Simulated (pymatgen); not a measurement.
# What a change of the lattice constants does to the lines of CuH₂O₂

CuH₂O₂ (space group Cmc2₁, No. 36), with a = 2.947 Å, b = 10.593 Å and c = 5.256 Å. Kinematic patterns for Ag Kα radiation (0.5609 Å), computed for this cell and for copies with all axes scaled by −2.0 % and +2.0 %.

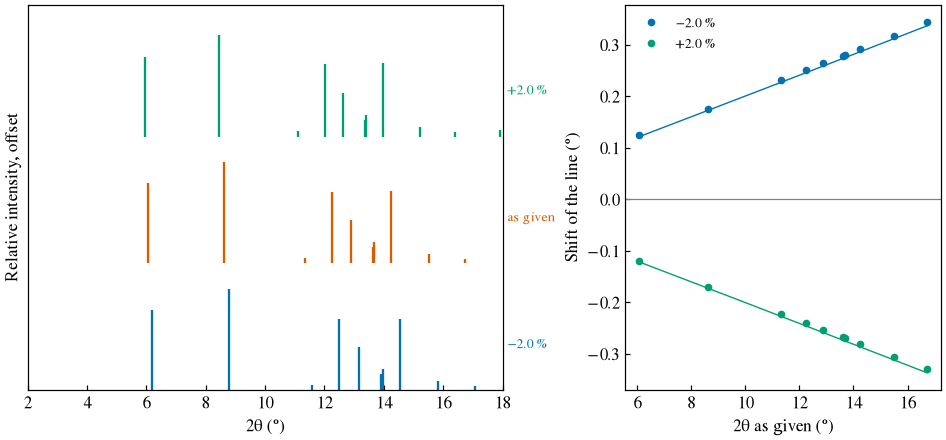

When every axis shrinks by 2.0 %, (020) at 6.07° moves by 0.12° and (112) at 16.72° by 0.34°. Differentiating Bragg's law gives Δ(2θ) = −2 tan θ · Δd/d (the curves on the right), so the same strain shifts lines at high angles most. That's why lattice constants are best taken from them.

What the underlying runs cost (pymatgen, X-ray powder pattern, CuH2O2): 3 runs, 2.3 to 2.7 s each, on 1 thread of Arm Neoverse N1, shared host.
